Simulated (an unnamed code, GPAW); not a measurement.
# TePdS (model structure) sheet: optical absorption

Aim: how much light one layer of TePdS (model structure) absorbs, and at which energies. The cell was made here by substitution or stacking, whether or not such a phase is known. The cell is first relaxed with the unnamed code.

Method: DFT, RPBE, plane-wave PAW (GPAW data sets), scalar-relativistic, RPA, optical limit, in GPAW 26.7.0.

**1. The starting structure**

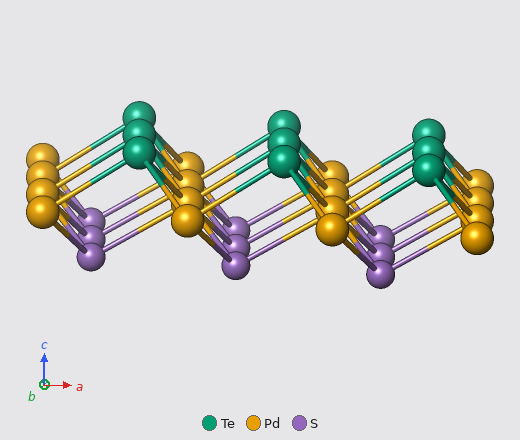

Start, viewed nearly edge on; tellurium teal, palladium orange, sulfur purple. 3×3×1 cells are drawn. Some periodic images of atoms are drawn too.

The cell holds 3 atoms: 1 Te, 1 Pd and 1 S. Its edges and angles: a = 3.794 Å, b = 3.794 Å, c = 28.949 Å, α = 90.0°, β = 90.0°, γ = 120.0°. All Se replaced by S in a single layer of TePdSe. Vacuum lies along c. The height across the vacuum is the one that the program set for its solve, not the one typed.

**2. Relaxation**

Spectra hang on bond lengths, so the cell is first brought to its minimum.

This step: DFT, RPBE, plane-wave PAW, default files, scalar-relativistic, relaxation (unnamed code).

input.yaml reads:

```yaml
crystal:
  lattice:
    - [3.7938896042, 0.0, 0.0]
    - [-1.8969448021, 3.2856047764, 0.0]
    - [0.0, 0.0, 18.66527267]
  atoms:
    - { symbol: Te, position: [0.6666666667, 0.3333333333, 0.56896872] }
    - { symbol: Pd, position: [0.0, 0.0, 0.49652134] }
    - { symbol: S, position: [0.3333333333, 0.6666666667, 0.43103128] }
  periodic: [true, true, false]
kpoints:
  mp_grid: { grid: [7, 7, 1] }
scf:
  occupations: { method: fermi_dirac, width: 0.05 }
hamiltonian:
  xc: rpbe
output:
  forces: true
  stress: true
relax:
  f_tol: 0.02
  max_steps: 50
  cell: {}
```

The run is started by

```console
> dft run input.yaml --threads 1 --pin off --max-ram 4096MiB --backend cpu --events-out ev --progress --plain --runs-dir out
```

Numbers of over 12 decimals in the logs are rounded to 6 here.

The log of the run:

```text
Warning: crystal.periodic: the lattice vector that does not repeat stood 0.000° off the slab's normal, 18.665 Å along it as the deck builds it. The run solves the slab on a vector along the normal, 28.949 Å long, with every atom where it was (on the deck's vector they left 16.09 Å outside them, and the widest stretch free of ions among them is 1.35 Å). A fractional position that the run reports is one of the run's ce [...]
crystal.periodic: the lattice vector that does not repeat stood 0.000° off the slab's normal, 18.665 Å along it as the deck builds it. The run solves the slab on a vector along the normal, 28.949 Å long, with every atom where it was (on the deck's vector they left 16.09 Å outside them, and the widest stretch free of ions among them is 1.35 Å). A fractional position that the run reports is one of the run's cell, which [...]
Engine: dft, aarch64-unknown-linux-gnu
Pseudopotentials: kind: paw
Pseudopotential: Te, paw, valence charge 16, recommended cutoff 420 eV (normal), Te.paw
Pseudopotential: Pd, paw, valence charge 18, recommended cutoff 420 eV (normal), Pd.paw
Pseudopotential: S, paw, valence charge 6, recommended cutoff 420 eV (normal), S.paw
Functional definition: RPBE
  parameter kappa = 0.804
  parameter beta = 0.066725
  exchange = rpbe_x(kappa = kappa, mu = beta*pi^2/3)
  correlation = pbe_c(beta = beta)
Crystal: 3 atoms, lattice volume = 360.859 Å³
Basis set: ecut = 420 eV, 7057 PW (Γ), exchange–correlation on 54×54×400 points (8 copies of the dense FFT grid, shifted against one another)
Bands: 24, of which v1, the nominal top of the filled ones, is band 20 counted from 1 (19 counted from 0)
Symmetry: 6 space group operations
Space group: P3m1 (ITA 156), of the structure as read, at distance tolerance 7.1e-5 Å
k-points: 8 of 49 (time reversal used)
Non-local potential: Te, projectors of the file, l = 0: 2, l = 1: 2, l = 2: 2, l = 3: 2
Non-local potential: Pd, projectors of the file, l = 0: 2, l = 1: 2, l = 2: 2, l = 3: 1
Non-local potential: S, projectors of the file, l = 0: 2, l = 1: 2, l = 2: 2
PAW form: soft (Blöchl's): semilocal exchange-correlation on the pseudo side does not see the compensation charge
PAW frozen core: Te, regenerated for the run's functional, and the local potential with it (the file was generated under x = pbe(κ = 0.804, μ = 0.219515), c = pbe(β = 0.066725))
PAW frozen core: Pd, regenerated for the run's functional, and the local potential with it (the file was generated under x = pbe(κ = 0.804, μ = 0.219515), c = pbe(β = 0.066725))
PAW frozen core: S, regenerated for the run's functional, and the local potential with it (the file was generated under x = pbe(κ = 0.804, μ = 0.219515), c = pbe(β = 0.066725))
PAW one-centre angular grid: Te, 590 points (default); XC on 64 Gauss nodes
PAW one-centre angular grid: Pd, 590 points (default); XC on 64 Gauss nodes
PAW one-centre angular grid: S, 110 points (default); XC on 64 Gauss nodes
Initial density: superposition of atomic densities (neutral atoms: chi_scale 0, normalization atom), corrected by the library's trained network
Initial wavefunctions: pseudopotential atomic-orbital guess
Functional: x = rpbe, c = pbe(β = 0.066725)
SCF iter   1: F=—  HF=-14875.371634 eV  |F-HF|=—  |Δ(HF+E_count)|=         —  Δρ=1.64e-3  dr2=1.23e-2  ethr=1.77e-3  ⟨swp⟩=15.9  Hψ=1582  notcnv=0
preconditioner: auto → none  [insulator: Δε(μ)=0.718 eV  Ē_g=8.060 eV  σ=0.050 eV  W_gap=1.00  n_scr=16 (ndim 8)  ℏωp=9.2 eV  f_vac=0.777  D(μ)=0.01/eV (n_scr^D=0)  ε∞_Penn≈2.3]
SCF iter   2: F=—  HF=-14875.377509 eV  |F-HF|=—  |Δ(HF+E_count)|=   5.88e-3  Δρ=1.59e-3  dr2=6.31e-2  ethr=3.07e-5  ⟨swp⟩=3.6  Hψ=554  notcnv=0
SCF iter   3: F=—  HF=-14875.381777 eV  |F-HF|=—  |Δ(HF+E_count)|=   4.27e-3  Δρ=1.81e-3  dr2=1.32e-1  ethr=3.07e-5  ⟨swp⟩=4.9  Hψ=484  notcnv=0
SCF iter   4: F=—  HF=-14875.373517 eV  |F-HF|=—  |Δ(HF+E_count)|=   8.26e-3  Δρ=9.11e-4  dr2=1.50e-2  ethr=3.07e-5  ⟨swp⟩=2.4  Hψ=262  notcnv=0
SCF iter   5: F=—  HF=-14875.372526 eV  |F-HF|=—  |Δ(HF+E_count)|=   9.91e-4  Δρ=2.27e-4  dr2=2.65e-4  ethr=3.07e-5  ⟨swp⟩=2.8  Hψ=260  notcnv=0
SCF iter   6: F=—  HF=-14875.372723 eV  |F-HF|=—  |Δ(HF+E_count)|=   1.98e-4  Δρ=1.04e-4  dr2=4.04e-5  ethr=6.62e-7  ⟨swp⟩=3.8  Hψ=469  notcnv=0
SCF iter   7: F=—  HF=-14875.372635 eV  |F-HF|=—  |Δ(HF+E_count)|=   8.83e-5  Δρ=4.01e-5  dr2=9.07e-6  ethr=1.01e-7  ⟨swp⟩=3.9  Hψ=441  notcnv=0
SCF iter   8: F=—  HF=-14875.372640 eV  |F-HF|=—  |Δ(HF+E_count)|=   4.92e-6  Δρ=2.35e-5  dr2=4.08e-6  ethr=2.27e-8  ⟨swp⟩=2.2  Hψ=280  notcnv=0
SCF iter   9: F=—  HF=-14875.372640 eV  |F-HF|=—  |Δ(HF+E_count)|=   1.54e-7  Δρ=6.91e-6  dr2=3.68e-7  ethr=1.02e-8  ⟨swp⟩=2.4  Hψ=309  notcnv=0
SCF iter  10: F=-14875.372640 eV  HF=-14875.372640 eV  |F-HF|=1.51e-9  |Δ(HF+E_count)|=   1.60e-8  Δρ=7.50e-7  dr2=1.88e-9  ethr=2.50e-10  ⟨swp⟩=5.0  Hψ=1081  notcnv=0
SCF 1 converged in 10 iterations: F = -14875.372640 eV  dr2 = 1.88e-9
  greatest PAW one-centre occupation: 1.000 electrons in one spin orbital (limit 2), on the Pd atom at site 1 (counted from 0), in its partial waves of l = 0
relax step   1: F+E_penalty+E_count = -14875.37264000 eV  Δ(F+E_penalty+E_count) = +0.000e0 eV  max|allowed force component| = 1.053e0 eV/Å  Δτ_max = 0.0000 Å  P = +2.530 N/m  Ω = 360.859 Å³  fix = [c, alpha, beta]  reactions: c +0.000 N/m  (10 SCF iters, dr2 threshold 1.00e-7 eV, accepted)
Crystal: 3 atoms, lattice volume = 368.651 Å³
Basis set: ecut = 420 eV, 7153 PW (Γ), exchange–correlation on 54×54×400 points (8 copies of the dense FFT grid, shifted against one another)
Initial density: handed on by an earlier stage of this run
Initial wavefunctions: those handed on with the density
iter 1 solved again at ethr=2.92e-4 eV; its pass at ethr=3.10e-3 eV (dr2=1.17e-1 eV) is discarded
SCF iter   1: F=—  HF=-14875.410035 eV  |F-HF|=—  |Δ(HF+E_count)|=         —  Δρ=6.87e-3  dr2=1.16e-1  ethr=2.92e-4  ⟨swp⟩=2.0  Hψ=1489  notcnv=0
preconditioner: auto → LDOS  [insulator: Δε(μ)=0.288 eV  Ē_g=7.726 eV  σ=0.050 eV  W_gap=0.88  n_scr=16 (ndim 8)  ℏωp=9.1 eV  f_vac=0.772  D(μ)=0.32/eV (n_scr^D=2)  ε∞_Penn≈2.4  β→1.0]
SCF iter   2: F=—  HF=-14875.425496 eV  |F-HF|=—  |Δ(HF+E_count)|=   1.55e-2  Δρ=4.22e-3  dr2=1.51e-1  ethr=2.91e-4  ⟨swp⟩=3.6  Hψ=452  notcnv=0
SCF iter   3: F=—  HF=-14875.401136 eV  |F-HF|=—  |Δ(HF+E_count)|=   2.44e-2  Δρ=8.49e-4  dr2=3.69e-3  ethr=2.91e-4  ⟨swp⟩=3.6  Hψ=431  notcnv=0
SCF iter   4: F=—  HF=-14875.401500 eV  |F-HF|=—  |Δ(HF+E_count)|=   3.64e-4  Δρ=3.25e-4  dr2=4.79e-4  ethr=9.23e-6  ⟨swp⟩=2.8  Hψ=403  notcnv=0
[...]
Crystal: 3 atoms, lattice volume = 369.346 Å³
Basis set: ecut = 420 eV, 7177 PW (Γ), exchange–correlation on 54×54×400 points (8 copies of the dense FFT grid, shifted against one another)
iter 1 solved again at ethr=3.35e-5 eV; its pass at ethr=3.10e-3 eV (dr2=1.34e-2 eV) is discarded
SCF iter   1: F=—  HF=-14875.439898 eV  |F-HF|=—  |Δ(HF+E_count)|=         —  Δρ=2.32e-3  dr2=1.30e-2  ethr=3.35e-5  ⟨swp⟩=2.6  Hψ=1311  notcnv=0
preconditioner: auto → none  [insulator: Δε(μ)=0.532 eV  Ē_g=7.862 eV  σ=0.050 eV  W_gap=0.99  n_scr=16 (ndim 8)  ℏωp=9.1 eV  f_vac=0.777  D(μ)=0.05/eV (n_scr^D=0)  ε∞_Penn≈2.3]
SCF iter   2: F=—  HF=-14875.456012 eV  |F-HF|=—  |Δ(HF+E_count)|=   1.61e-2  Δρ=2.81e-3  dr2=2.53e-1  ethr=3.24e-5  ⟨swp⟩=3.1  Hψ=368  notcnv=0  recentre
SCF iter   3: F=—  HF=-14875.439860 eV  |F-HF|=—  |Δ(HF+E_count)|=   1.62e-2  Δρ=1.88e-3  dr2=1.41e-2  ethr=3.24e-5  ⟨swp⟩=3.1  Hψ=379  notcnv=0
SCF iter   4: F=—  HF=-14875.439188 eV  |F-HF|=—  |Δ(HF+E_count)|=   6.72e-4  Δρ=1.62e-3  dr2=2.93e-3  ethr=3.24e-5  ⟨swp⟩=1.1  Hψ=238  notcnv=0
SCF iter   5: F=—  HF=-14875.439216 eV  |F-HF|=—  |Δ(HF+E_count)|=   2.80e-5  Δρ=1.06e-3  dr2=1.00e-3  ethr=7.32e-6  ⟨swp⟩=2.1  Hψ=250  notcnv=0
SCF iter   6: F=—  HF=-14875.439508 eV  |F-HF|=—  |Δ(HF+E_count)|=   2.92e-4  Δρ=1.66e-4  dr2=2.46e-4  ethr=2.50e-6  ⟨swp⟩=2.9  Hψ=371  notcnv=0
SCF iter   7: F=—  HF=-14875.439336 eV  |F-HF|=—  |Δ(HF+E_count)|=   1.72e-4  Δρ=6.49e-5  dr2=1.36e-5  ethr=6.14e-7  ⟨swp⟩=3.4  Hψ=396  notcnv=0
SCF iter   8: F=—  HF=-14875.439337 eV  |F-HF|=—  |Δ(HF+E_count)|=   1.18e-6  Δρ=3.07e-5  dr2=2.34e-6  ethr=3.41e-8  ⟨swp⟩=3.2  Hψ=395  notcnv=0
SCF iter   9: F=-14875.439337 eV  HF=-14875.439337 eV  |F-HF|=2.35e-8  |Δ(HF+E_count)|=   3.48e-7  Δρ=7.92e-6  dr2=8.89e-8  ethr=7.50e-10  ⟨swp⟩=5.1  Hψ=1081  notcnv=0
SCF 3 converged in 9 iterations: F = -14875.439337 eV  dr2 = 8.89e-8
relax step   3: F+E_penalty+E_count = -14875.43933672 eV  Δ(F+E_penalty+E_count) = -3.808e-2 eV  max|allowed force component| = 1.739e-1 eV/Å  Δτ_max = 0.0697 Å  P = -0.039 N/m  Ω = 369.346 Å³  energy of the carried Pulay correction = -3.366e-4 eV  fix = [c, alpha, beta]  reactions: c -0.000 N/m  (9 SCF iters, dr2 threshold 3.00e-7 eV, accepted)
[...]
relax step   4: F+E_penalty+E_count = -14875.44056527 eV  Δ(F+E_penalty+E_count) = -1.229e-3 eV  max|allowed force component| = 1.643e-2 eV/Å  Δτ_max = 0.0092 Å  P = +0.109 N/m  Ω = 369.000 Å³  energy of the carried Pulay correction = -3.230e-4 eV  fix = [c, alpha, beta]  reactions: c +0.000 N/m  (9 SCF iters, dr2 threshold 3.00e-7 eV, accepted)
[...]
relax step   5: F+E_penalty+E_count = -14875.44062326 eV  Δ(F+E_penalty+E_count) = -5.800e-5 eV  max|allowed force component| = 3.193e-3 eV/Å  Δτ_max = 0.0003 Å  P = +0.038 N/m  Ω = 369.455 Å³  energy of the carried Pulay correction = -3.409e-4 eV  fix = [c, alpha, beta]  reactions: c +0.000 N/m  (7 SCF iters, dr2 threshold 1.89e-8 eV, accepted)
Initial wavefunctions: pseudopotential atomic-orbital guess (no wavefunctions were taken with the density)
iter 1 solved again at ethr=1.63e-6 eV; its pass at ethr=3.10e-3 eV (dr2=6.52e-4 eV) is discarded
SCF iter   1: F=—  HF=-14875.438848 eV  |F-HF|=—  |Δ(HF+E_count)|=         —  Δρ=8.47e-5  dr2=9.44e-7  ethr=1.63e-6  ⟨swp⟩=4.4  Hψ=2213  notcnv=0
eigensolver tolerance schedule: the retry pair's looser diagonalisation over-reported the residual by 689.68 of it (diagonalisation noise at 0.57 of the residual, at the tolerance the schedule requests for it); recorded, not acted on — ethr = c·dr2/N_el stays at c = 1.0e-1
preconditioner: auto → none  [insulator: Δε(μ)=0.563 eV  Ē_g=7.859 eV  σ=0.050 eV  W_gap=0.99  n_scr=16 (ndim 8)  ℏωp=9.1 eV  f_vac=0.776  D(μ)=0.03/eV (n_scr^D=0)  ε∞_Penn≈2.3]
SCF iter   2: F=—  HF=-14875.440214 eV  |F-HF|=—  |Δ(HF+E_count)|=   1.37e-3  Δρ=4.32e-5  dr2=4.42e-6  ethr=2.36e-9  ⟨swp⟩=4.2  Hψ=563  notcnv=0
SCF iter   3: F=—  HF=-14875.440486 eV  |F-HF|=—  |Δ(HF+E_count)|=   2.72e-4  Δρ=4.05e-5  dr2=2.83e-5  ethr=2.36e-9  ⟨swp⟩=4.2  Hψ=444  notcnv=0  recentre
SCF iter   4: F=—  HF=-14875.440733 eV  |F-HF|=—  |Δ(HF+E_count)|=   2.47e-4  Δρ=1.90e-5  dr2=2.45e-7  ethr=2.36e-9  ⟨swp⟩=3.4  Hψ=337  notcnv=0
SCF iter   5: F=—  HF=-14875.440873 eV  |F-HF|=—  |Δ(HF+E_count)|=   1.40e-4  Δρ=9.21e-6  dr2=1.02e-7  ethr=6.13e-10  ⟨swp⟩=3.8  Hψ=387  notcnv=0
SCF iter   6: F=—  HF=-14875.440920 eV  |F-HF|=—  |Δ(HF+E_count)|=   4.76e-5  Δρ=3.31e-6  dr2=6.72e-9  ethr=2.55e-10  ⟨swp⟩=2.8  Hψ=266  notcnv=0
SCF iter   7: F=—  HF=-14875.440934 eV  |F-HF|=—  |Δ(HF+E_count)|=   1.35e-5  Δρ=1.06e-6  dr2=1.51e-9  ethr=1.68e-11  ⟨swp⟩=3.9  Hψ=396  notcnv=0
SCF iter   8: F=—  HF=-14875.440937 eV  |F-HF|=—  |Δ(HF+E_count)|=   3.06e-6  Δρ=1.34e-7  dr2=6.77e-11  ethr=3.78e-12  ⟨swp⟩=3.5  Hψ=378  notcnv=0
SCF iter   9: F=-14875.440937 eV  HF=-14875.440937 eV  |F-HF|=5.00e-9  |Δ(HF+E_count)|=   9.89e-8  Δρ=2.47e-8  dr2=3.50e-12  ethr=1.00e-12  ⟨swp⟩=10.1  Hψ=1249  notcnv=0
SCF 6 converged in 9 iterations: F = -14875.440937 eV  dr2 = 3.50e-12
relax step   6: F+E_penalty+E_count = -14875.44093706 eV  Δ(F+E_penalty+E_count) = -3.138e-4 eV  max|allowed force component| = 3.117e-3 eV/Å  Δτ_max = 0.0000 Å  P = +0.036 N/m  Ω = 369.455 Å³  fix = [c, alpha, beta]  reactions: c +0.000 N/m  stress off target by 3.57e-2 N/m on what of the cell is left free  SCF on the basis re-selected at this cell (its energy is not comparable with the rows above)  (9 SCF iters)
basis re-selected at this cell: Δ(F+E_penalty+E_count) = -3.138e-4 eV, ΔP = -0.002 N/m vs the last step (what re-selecting the basis moved, of the pressure what is left beyond the Pulay correction that the steps carried, after the strain that the cell walked since its last selection, with what the two solves' SCF thresholds leave and, on support functions, any second-order correction that the steps lacked; it is no m [...]
SCF converged after 9 iterations
Free energy (F): -14875.440937 eV
Harris-Foulkes:  -14875.440937 eV  (|F-HF|=5.00e-9)
Internal energy: -14875.440326 eV  (E = F + TS)
E sigma→0 (E₀):  -14875.440632 eV
Entropy (-TS):   -0.000611 eV (-0.204 meV/atom)
Fermi energy:    -5.128917 eV
--- Per-component energies (eV) ---
  E_band       = -1157.562122
  E_kinetic    = 796.107472
  E_local      = -72075.936048  (includes V_loc(G=0)·N_el)
  E_nonlocal   = -68.159188
  E_hartree    = 35651.221386
  E_xc         = -389.059844
  E_vxc        = -400.724353  (∫ρ·V_xc dr)
  E_paw        = -9031.496479  (= ΣΔE_a)
  E_vpaw       = -711.293058  (= ΣTr[D̂ρ^β])
  E_aug_tail   = 0.000020  (compensation charges beyond the density's cutoff)
  E_ewald      = 30242.066749
  E_core_change = -0.184394  (= ΣΔE_core)
  E_smearing   = -0.000611  (= −TS)
  E_closure    = 0.000000  (closes the sum)
  Σ components = -14875.440937   (vs F -14875.440937, Δ=0.00e0)
--- Forces (eV/Å), atoms counted from 1 ---
  atom   1  Te     0.00000000    -0.00000000     0.00032450
  atom   2  Pd     0.00000000     0.00000000     0.00279246
  atom   3  S      0.00000000     0.00000000    -0.00311721
  max |Σ_I F_I| component: 2.57e-7 eV/Å
--- 2D stress c σ (N/m, compression-positive) ---
        0.035693       0.000000      -0.000000
        0.000000       0.035693      -0.000000
       -0.000000      -0.000000       0.000000
  P = ½ c Tr σ = 0.0357 N/m
--- Relaxed structure (5 steps of the walk, 5 accepted, 1 SCFs on fresh bases) ---
  F+E_penalty+E_count = -14875.44093706 eV   max|allowed force component| = 3.117e-3 eV/Å   (the final SCF, on the basis selected at the relaxed cell)
  cell:  # Å, volume = 369.4550 Å³
    - [3.838810, 0.0, 0]
    - [-1.919405, 3.324507, 0]
    - [0, 0, 28.949280]
  atoms:
    - { symbol: Te, position: [0.666667, 0.333333, 0.368430] }
    - { symbol: Pd, position: [-1.8436289576494773e-18, -5.267511307569934e-19, 0.318521] }
    - { symbol: S, position: [0.333333, 0.666667, 0.277943] }
```

Wall time 35 s (1 thread of Arm Neoverse V2, shared host); peak memory 0.49 GiB.

With the open boundary the program solves in a cell lengthened to 28.9 Å along the normal; volumes below are of that cell.

Step by step:

```csv
step,energy less that of the first step (eV),largest force component (eV/Å),volume (Å³)
1,0.0000,1.0530,360.86
2,-0.0286,0.6934,368.65
3,-0.0667,0.1739,369.35
4,-0.0679,0.0164,369.00
5,-0.0680,0.0032,369.46
6*,-0.0683,0.0031,369.46
```

Relaxation steps marked * repeat the geometry before them on a plane-wave basis chosen anew for their cell, so energy and pressure can jump there.

Forces are held to the 6 operations that the run works with; a distortion that breaks them can't arise in this run.

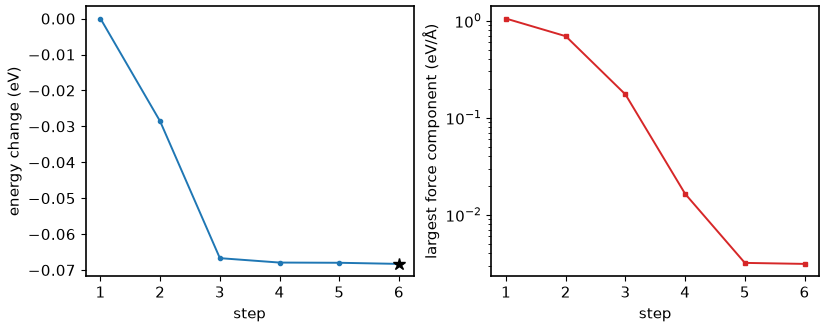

Energy and largest force along the relaxation. Stars mark steps on a basis chosen anew.

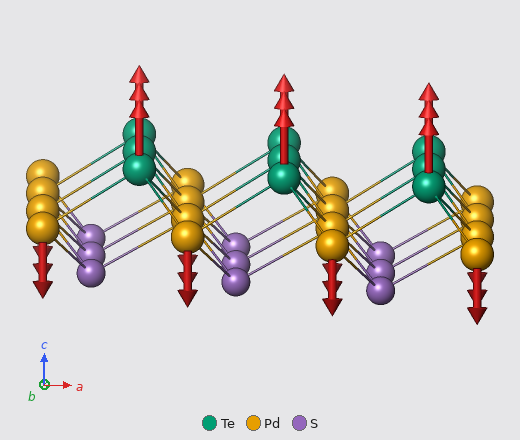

Displacements in the relaxation, exaggerated, measured against the changing cell; the longest in the cell stands for 0.05 Å. 3×3×1 cells are drawn. Some periodic images of atoms are drawn too.

| cell as run | before | after | change |
| --- | --- | --- | --- |
| a (Å) | 3.794 | 3.839 | +1.2 % |
| b (Å) | 3.794 | 3.839 | +1.2 % |

The atoms that moved most (Å, along periodic axes as changes of fractional coordinates times the final cell, across vacuum about the mean position):

```
atom     dx     dy      dz  length
 Pd2  0.000  0.000  -0.047   0.047
 Te1  0.000  0.000   0.046   0.046
```

The relaxed structure:

```cif
data_structure
_symmetry_space_group_name_H-M 'P 1'
_symmetry_Int_Tables_number 1
_cell_length_a 3.8388
_cell_length_b 3.8388
_cell_length_c 28.9493
_cell_angle_alpha 90.000
_cell_angle_beta 90.000
_cell_angle_gamma 120.000
_cell_volume 369.45
loop_
_atom_site_label
_atom_site_type_symbol
_atom_site_fract_x
_atom_site_fract_y
_atom_site_fract_z
_atom_site_occupancy
Te1 Te 0.66667 0.33333 0.36843 1
Pd2 Pd 0.00000 0.00000 0.31852 1
S3 S 0.33333 0.66667 0.27794 1
```

The relaxation ends with a largest force component of 0.0031 eV/Å.

[end of part 1 of 2]

[Machine, clock and banner lines and Python warnings are left out of the logs.]

[Logs are printed without paths, hosts, clocks, repeated set-up lines and the standing remarks that a program may print on its own settings, such as how far it seeks lower states.]

[Hosts, paths, dates, database ids (printed as entryN), source tags and the programs' standing remarks are cut or masked in the printed files.]
